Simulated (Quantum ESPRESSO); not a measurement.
# TlBr: electron bands

TlBr (space group Pm3̄m, No. 221), a = 3.980 Å. These bands were calculated in Quantum ESPRESSO with the PBE functional (a plane-wave cutoff of 1034 eV). Dots are the computed points. Zero is the top of the valence band.

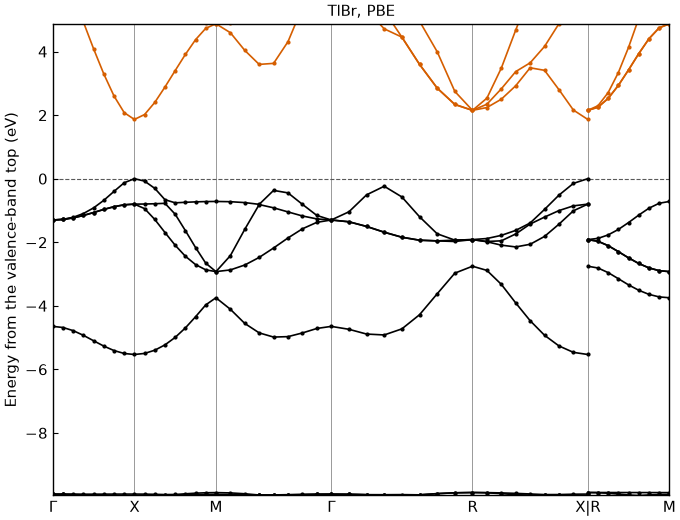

Both band edges lie at X on this path. The gap is 1.86 eV and direct on this path, to within 0.01 eV. The uppermost set of filled bands, four in number, spans 5.5 eV on these lines. PBE as a rule gives too small a gap, so the measured one is probably larger. No spin–orbit coupling is included, which for Tl changes the bands noticeably.

| point | highest filled (eV) | lowest empty (eV) | difference (eV) |
| --- | --- | --- | --- |
| Γ | −1.30 | 7.02 | 8.32 |
| X | 0.00 | 1.86 | 1.86 |
| M | −0.72 | 4.87 | 5.59 |
| R | −1.92 | 2.15 | 4.07 |

Some of these levels lie outside the frame of the plot.

Measured cost of this study's runs, whether or not they are used above (Quantum ESPRESSO's pw.x, PBE, TlBr, 2 atoms, cutoff 76 Ry), all on 4 MPI ranks of Arm Neoverse V1, shared host:

| run | k-mesh | wall time |
| --- | --- | --- |
| SCF | 6×6×6 | 10 s |
| bands at fixed density | – | 6.5 s |

Each time is that of one step. Some steps read the files of earlier runs, which need not all be listed here.

[This study's Quantum ESPRESSO runs used version 7.5.]
